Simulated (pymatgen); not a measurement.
# Simulated neutron powder pattern of LaMnSbO

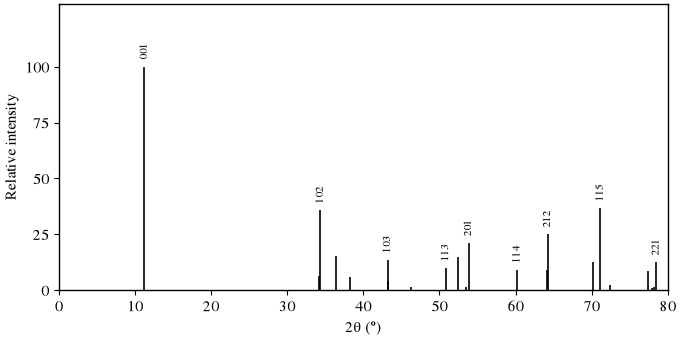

LaMnSbO, tetragonal, space group P4/nmm (No. 129); a = 4.320 Å and c = 9.729 Å (computed by DFT). This is a computed pattern, not a measured one: kinematic neutron intensities for neutrons of 1.909 Å from 0° to 80°, with the atoms at rest, nuclear scattering alone. Lines under 0.5 % of the strongest are left out.

(001) dominates at 2θ = 11.26° (d = 9.729 Å). The next strongest, (115) at 71.12°, reaches 37 % of it. The lines (001) and (003) are orders of reflection by the same planes, stacked along the long c axis.

The nine strongest lines:

```
2θ (°)  d (Å)  hkl  planes  relative intensity
 11.26  9.729  001       2                 100
 34.37  3.230  102       8                  36
 36.42  3.055  110       4                  15
 43.19  2.594  103       8                  14
 52.45  2.160  200       4                  15
 53.83  2.109  201       8                  21
 64.22  1.796  212      16                  25
 70.21  1.660  213      16                  13
 71.12  1.641  115       8                  37
```

The run (pymatgen, neutron powder pattern, LaMnSbO) took 2 s on 1 thread of AMD EPYC 7R43 (Zen 3), shared host.
